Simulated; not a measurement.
# Run report: SnO2, single-point calculation

The run: single-point calculation of SnO2 (Pa-3, 12 atoms in the cell). Method and program: DFT PBE, scalar-relativistic, plane waves, PAW; levels and slopes on a dense k mesh at the converged density, no spin polarisation.

The structure derives from a Materials Project entry.

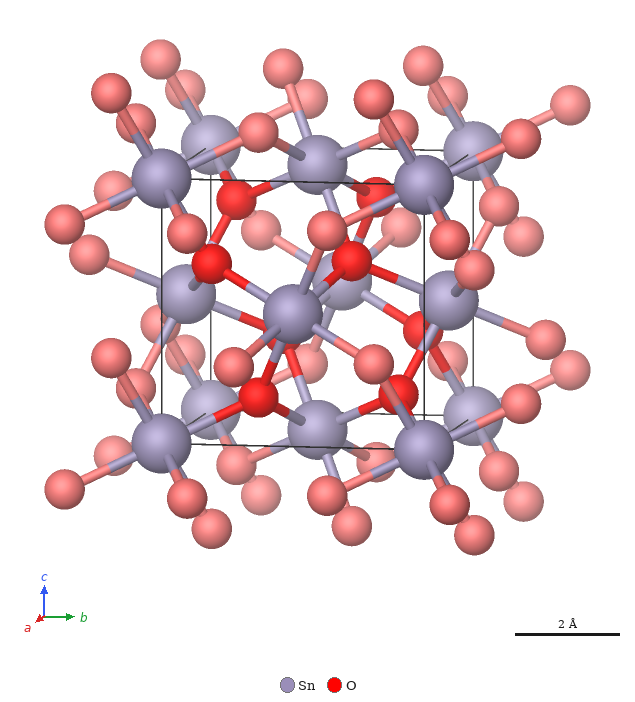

Figure 1. The input geometry (ball-and-stick view of the cell of the calculation, seen slightly off an axis; neighbours outside the cell are drawn fainter). Near neighbours in the crystal (not all of them lie inside the picture): Sn has 6 O at 2.11 Å; O has 3 Sn at 2.11 Å.

### The input
```yaml
crystal:
  lattice:
    - [5.175256, 0.0, 0.0]
    - [0.0, 5.175256, 0.0]
    - [0.0, 0.0, 5.175256]
  atoms:
    - { symbol: Sn, position: [0.0, 0.5, 0.5] }
    - { symbol: Sn, position: [0.5, 0.5, 0.0] }
    - { symbol: Sn, position: [0.5, 0.0, 0.5] }
    - { symbol: Sn, position: [0.0, 0.0, 0.0] }
    - { symbol: O, position: [0.338902, 0.161098, 0.838902] }
    - { symbol: O, position: [0.161098, 0.838902, 0.338902] }
    - { symbol: O, position: [0.838902, 0.338902, 0.161098] }
    - { symbol: O, position: [0.661098, 0.661098, 0.661098] }
    - { symbol: O, position: [0.338902, 0.338902, 0.338902] }
    - { symbol: O, position: [0.161098, 0.661098, 0.838902] }
    - { symbol: O, position: [0.838902, 0.161098, 0.661098] }
    - { symbol: O, position: [0.661098, 0.838902, 0.161098] }
basis:
  ecutwfc: 420
kpoints:
  mp_grid: { grid: [8, 8, 8] }
hamiltonian:
  xc: pbe
scf:
  occupations: { method: gaussian, width: 0.05 }
output:
  forces: true
  eigenvalues: true
  eigenstates:
    nscf_kmesh: { grid: [20, 20, 20] }
    top_band: c6
    de_dk: true
    localisation: true
  stress: true
checkpoint:
  write: ck
  compress: false
  write_wavefunctions: false
  write_every: 100000
```

Run on 4 threads of Intel Xeon (Sapphire Rapids), 32 GiB of memory available, shared host.

Launch command:
```bash
dft run input.yaml --threads 4 --pin off --max-ram 9216MiB --backend cpu --events-out ev --progress --plain --runs-dir out
```

### Log
```
Engine: dft, x86_64-unknown-linux-gnu
Pseudopotentials: kind: paw
Pseudopotential: Sn, paw, valence charge 14, recommended cutoff 420 eV (normal), Sn.paw
Pseudopotential: O, paw, valence charge 6, recommended cutoff 420 eV (normal), O.paw
Functional definition: PBE
  parameter kappa = 0.804
  parameter beta = 0.06672455060314922
  exchange = pbe_x(kappa = kappa, mu = beta*pi^2/3)
  correlation = pbe_c(beta = beta)
Crystal: 12 atoms, lattice volume = 138.610 Å³
Basis set: ecut = 420 eV, 2721 PW (Γ), exchange–correlation on 72×72×72 points (8 copies of the dense FFT grid, shifted against one another)
Bands: 64, of which v1, the nominal top of the filled ones, is band 52 counted from 1 (51 counted from 0)
Symmetry: 24 space group operations
Space group: Pa-3 (ITA 205), of the structure as read, at distance tolerance 5.2e-5 Å
k-points: 45 of 512
Non-local potential: Sn, projectors of the file, l = 0: 2, l = 1: 2, l = 2: 2, l = 3: 2
Non-local potential: O, projectors of the file, l = 0: 2, l = 1: 2, l = 2: 1
PAW form: soft (Blöchl's): semilocal exchange-correlation on the pseudo side does not see the compensation charge
PAW one-centre angular grid: Sn, 590 points (default); XC on 64 Gauss nodes
PAW one-centre angular grid: O, 110 points (default); XC on 64 Gauss nodes
Initial density: superposition of atomic densities (neutral atoms: chi_scale 0, normalization atom), corrected by the library's trained network
Initial wavefunctions: pseudopotential atomic-orbital guess
Functional: x = pbe(κ = 0.804, μ = 0.2195149727645171), c = pbe(β = 0.06672455060314922)
SCF iter   1: F=—  HF=-28634.713155 eV  |F-HF|=—  |Δ(HF+E_count)|=         —  Δρ=1.69e-3  dr2=2.61e-3  ethr=1.77e-3  ⟨swp⟩=5.9  Hψ=11690  notcnv=0  defer=62
preconditioner: auto → Resta (q_TF=auto, 2.601 Å⁻¹)  ε∞=3.9  [insulator: Δε(μ)=0.553 eV  Ē_g=18.976 eV  σ=0.050 eV  W_gap=1.00  n_scr=32 (ndim 8)  ℏωp=32.2 eV  f_vac=0.000  D(μ)=0.00/eV (n_scr^D=0)  ε∞_Penn≈3.9]
SCF iter   2: F=—  HF=-28634.715989 eV  |F-HF|=—  |Δ(HF+E_count)|=   2.83e-3  Δρ=6.89e-4  dr2=3.83e-4  ethr=2.51e-6  ⟨swp⟩=2.2  Hψ=5651  notcnv=0  defer=164
SCF iter   3: F=—  HF=-28634.716607 eV  |F-HF|=—  |Δ(HF+E_count)|=   6.18e-4  Δρ=2.37e-4  dr2=5.40e-5  ethr=3.68e-7  ⟨swp⟩=2.4  Hψ=4876  notcnv=0  defer=164
SCF iter   4: F=—  HF=-28634.716524 eV  |F-HF|=—  |Δ(HF+E_count)|=   8.24e-5  Δρ=3.98e-5  dr2=2.07e-6  ethr=5.19e-8  ⟨swp⟩=2.0  Hψ=3906  notcnv=0  defer=164
SCF iter   5: F=—  HF=-28634.716527 eV  |F-HF|=—  |Δ(HF+E_count)|=   2.58e-6  Δρ=1.32e-5  dr2=8.67e-8  ethr=1.99e-9  ⟨swp⟩=2.1  Hψ=4566  notcnv=0  defer=164
SCF iter   6: F=—  HF=-28634.716527 eV  |F-HF|=—  |Δ(HF+E_count)|=   4.25e-7  Δρ=1.23e-6  dr2=1.29e-9  ethr=8.34e-11  ⟨swp⟩=2.0  Hψ=4299  notcnv=0  defer=164
SCF iter   7: F=—  HF=-28634.716527 eV  |F-HF|=—  |Δ(HF+E_count)|=   3.78e-9  Δρ=2.56e-7  dr2=9.12e-11  ethr=1.24e-12  ⟨swp⟩=2.0  Hψ=4414  notcnv=0  defer=164
SCF iter   8: F=-28634.716527 eV  HF=-28634.716527 eV  |F-HF|=0.00e0  |Δ(HF+E_count)|=  4.37e-11  Δρ=5.10e-8  dr2=4.52e-12  ethr=1.00e-12  ⟨swp⟩=12.0  Hψ=15861  notcnv=0
SCF 1 converged in 8 iterations: F = -28634.716527 eV  dr2 = 4.52e-12
  greatest PAW one-centre occupation: 0.995 electrons in one spin orbital (limit 2), on the Sn atom at site 3 (counted from 0), in its partial waves of l = 2
```

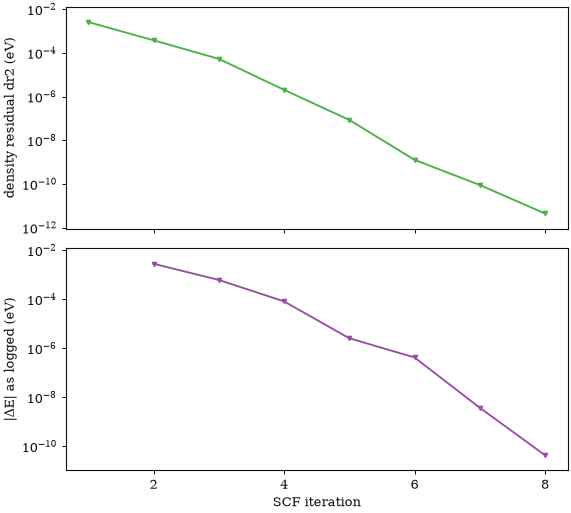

Figure 2. Convergence of the self-consistent field: density residual dr2 and size of the energy change against the SCF iteration. The residual falls at every step.

```
NSCF: frozen V_eff on 451 k-points
SCF converged after 8 iterations
Free energy (F): -28634.716527 eV
Harris-Foulkes:  -28634.716527 eV  (|F-HF|=0.00e0)
Internal energy: -28634.716527 eV  (E = F + TS)
E sigma→0 (E₀):  -28634.716527 eV
Fermi energy:    10.346147 eV
--- Per-component energies (eV) ---
  E_band       = -157.938165
  E_kinetic    = 2155.418783
  E_local      = -4993.642623  (includes V_loc(G=0)·N_el)
  E_nonlocal   = 267.164843
  E_hartree    = 2656.418529
  E_xc         = -2107.370987
  E_vxc        = -1124.548522  (∫ρ·V_xc dr)
  E_paw        = -17854.302120  (= ΣΔE_a)
  E_vpaw       = -1775.187207  (= ΣTr[D̂ρ^β])
  E_aug_tail   = 0.019447  (compensation charges beyond the density's cutoff)
  E_ewald      = -8758.422399
  E_smearing   = -0.000000  (= −TS)
  E_closure    = -0.000000  (closes the sum)
  Σ components = -28634.716527   (vs F -28634.716527, Δ=0.00e0)
--- Forces (eV/Å), atoms counted from 1 ---
  atom   1  Sn     0.00000000    -0.00000000    -0.00000000
  atom   2  Sn     0.00000000    -0.00000000    -0.00000000
  atom   3  Sn     0.00000000    -0.00000000    -0.00000000
  atom   4  Sn     0.00000000    -0.00000000     0.00000000
  atom   5  O      0.00183657    -0.00183657     0.00183657
  atom   6  O     -0.00183657     0.00183657     0.00183657
  atom   7  O      0.00183657     0.00183657    -0.00183657
  atom   8  O     -0.00183657    -0.00183657    -0.00183657
  atom   9  O      0.00183657     0.00183657     0.00183657
  atom  10  O     -0.00183657    -0.00183657     0.00183657
  atom  11  O      0.00183657    -0.00183657    -0.00183657
  atom  12  O     -0.00183657     0.00183657    -0.00183657
  max |Σ_I F_I| component: 4.34e-18 eV/Å
--- Stress (GPa, compression-positive) ---
       -0.596738      -0.000000       0.000000
       -0.000000      -0.596738       0.000000
        0.000000       0.000000      -0.596738
  P = ⅓ Tr σ = -0.5967 GPa (-5.967 kbar)
--- Band table (eV; the first three rows and the last of 45) ---
  k-point 0: bands = ["-10.7518", "-10.7518", "-10.7518", "-10.0764", "-10.0764", "-10.0764", "-10.0249", "-10.0249", "-9.9839", "-9.9690", "-9.9690", "-9.9690", "-9.9043", "-9.9043", "-9.9043", "-9.8410", "-9.8410", "-9.8410", "-9.8352", "-9.8352", "-8.5977", "-7.0022", "-7.0022", "-7.0022", "-6.0428", "-5.3123", "-5.3123", "-5.3123", "3.0557", "3.0557", "3.0557", "5.0014", "5.0014", "5.0014", "5.3724", "5.3724", "7.5865", "7.5865", "7.5865", "8.0084", "8.0084", "8.0084", "8.3587", "9.0222", "9.0222", "9.0222", "9.3326", "9.3326", "9.7625", "9.9899", "9.9899", "9.9899", "10.6189", "15.7887", "15.7887", "15.7887", "17.4104", "17.4104", "17.4104", "18.5972", "18.5972", "18.5972", "18.7930", "21.3997"]
  k-point 1: bands = ["-10.7349", "-10.7339", "-10.7303", "-10.0952", "-10.0867", "-10.0730", "-10.0577", "-10.0246", "-9.9822", "-9.9758", "-9.9679", "-9.9672", "-9.9139", "-9.9102", "-9.9043", "-9.8446", "-9.8445", "-9.8438", "-9.8418", "-9.8368", "-8.5551", "-7.0885", "-6.9401", "-6.9251", "-6.0363", "-5.3637", "-5.3448", "-5.3249", "2.9583", "2.9966", "3.1875", "5.0203", "5.0500", "5.1348", "5.3475", "5.5701", "7.4237", "7.4303", "7.6886", "7.6972", "8.0989", "8.1568", "8.2339", "9.0228", "9.0643", "9.0958", "9.1460", "9.3115", "9.7326", "9.8312", "9.9703", "10.0004", "11.1354", "15.5361", "15.5777", "15.7081", "17.4943", "17.5630", "17.6793", "18.5629", "18.5859", "18.7477", "18.7904", "21.1552"]
  k-point 2: bands = ["-10.6879", "-10.6848", "-10.6672", "-10.1544", "-10.1494", "-10.1328", "-10.0635", "-10.0250", "-9.9910", "-9.9763", "-9.9675", "-9.9633", "-9.9206", "-9.9191", "-9.9033", "-9.8611", "-9.8533", "-9.8513", "-9.8437", "-9.8408", "-8.4267", "-7.3174", "-6.7710", "-6.7140", "-6.0386", "-5.5192", "-5.4207", "-5.3607", "2.7732", "2.8545", "3.5684", "5.0721", "5.1732", "5.2960", "5.5031", "6.0114", "6.9885", "7.1020", "7.1516", "7.9726", "8.0806", "8.2657", "8.4190", "8.5070", "8.9610", "9.1572", "9.2075", "9.3442", "9.5173", "9.8952", "9.9363", "10.0245", "11.9790", "15.0793", "15.1162", "15.4791", "17.6225", "17.8148", "18.1641", "18.5656", "18.7276", "18.7667", "19.1454", "20.6551"]
  k-point 44: bands = ["-10.6266", "-10.6266", "-10.6266", "-10.6266", "-10.0451", "-10.0451", "-10.0451", "-10.0451", "-9.9859", "-9.9859", "-9.9859", "-9.9859", "-9.8659", "-9.8659", "-9.8659", "-9.8659", "-9.8610", "-9.8610", "-9.8610", "-9.8610", "-6.9874", "-6.9874", "-6.9874", "-6.9874", "-6.0782", "-6.0782", "-6.0782", "-6.0782", "4.0511", "4.0511", "4.0511", "4.0511", "6.1263", "6.1263", "6.1263", "6.1263", "6.4949", "6.4949", "6.4949", "6.4949", "8.4763", "8.4763", "8.4763", "8.4763", "8.8686", "8.8686", "8.8686", "8.8686", "9.4383", "9.4383", "9.4383", "9.4383", "15.0413", "15.0413", "15.0413", "15.0413", "17.3250", "17.3250", "17.3250", "17.3250", "21.0270", "21.0270", "21.0270", "21.0270"]
--- Fermi surface from the table of eigenstates not read: on its mesh, or on one of the eight of every second point, the electrons fill whole bands (an insulator's do; a metal wants a denser output.eigenstates.nscf_kmesh) ---
```

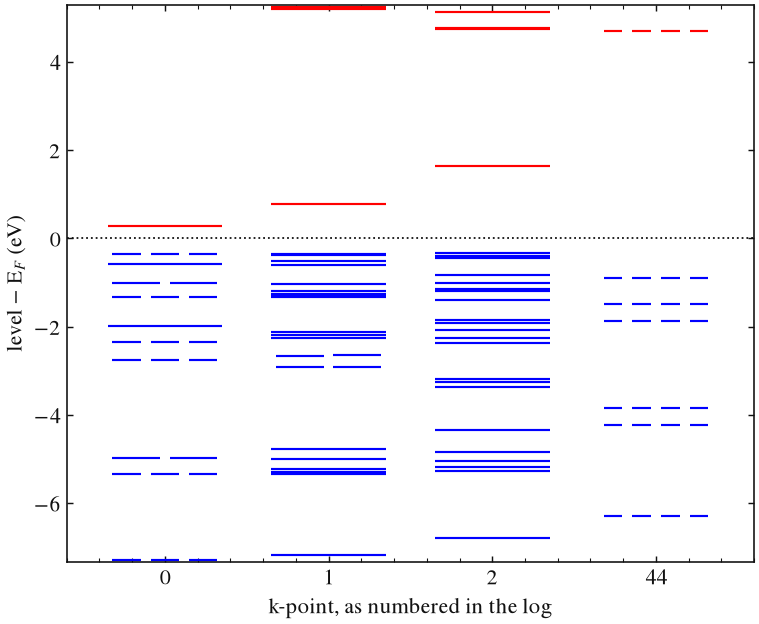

Figure 3. Kohn–Sham levels near the Fermi level (dotted) at the few k-points that the log prints; levels within 0.02 eV of each other stand side by side. Among these points the highest filled and lowest empty levels are 0.59 eV apart; the gap on the full mesh, 0.56 eV, has an edge at a point that isn't printed.

### Results in brief

- outcome: converged
- space group (tolerance 0.01 Å): Pa-3 (205)
- electrons treated: 104
- free energy: −28634.7165 eV
- Fermi energy: 10.346 eV
- gap on the k-point mesh: 0.56 eV
- pressure: −0.60 GPa
- largest force (length of the vector): 0.003 eV/Å
- wall time: 41 s (CPU time 2.7 min)
- peak memory: 1.8 GiB
